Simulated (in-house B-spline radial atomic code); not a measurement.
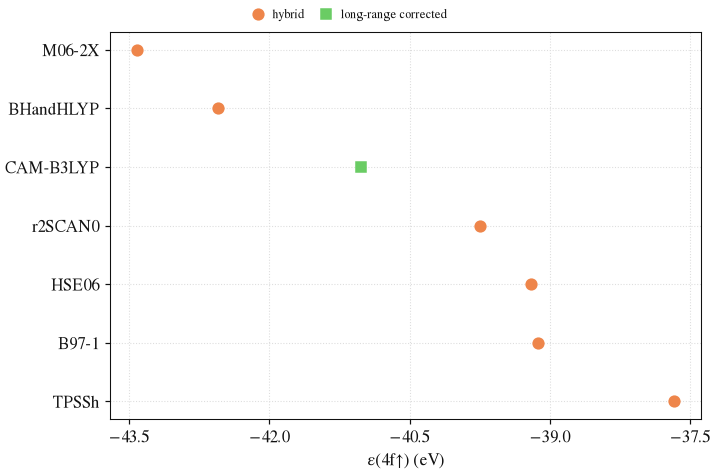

Pm³⁺ (Z = 61, 58 electrons) in the configuration [Xe] 4f4 (high spin). All runs are non-relativistic, spin-polarised and spherical, computed with an in-house B-spline radial code. The plot shows the eigenvalue (eV) of the 4f up orbital by 7 methods.

> Rank the methods.

The deepest is M06-2X (−43.4) and the shallowest TPSSh (−37.7), a spread of 5.75 eV. In order (eV): M06-2X (−43.4), BHandHLYP (−42.6), CAM-B3LYP (−41.0), r2SCAN0 (−39.7), HSE06 (−39.2), B97-1 (−39.1), TPSSh (−37.7).

Time and hardware: 7 timed runs behind this needed 0.34 to 2.2 s of wall time each (median 0.43 s), on one thread (processor not recorded).
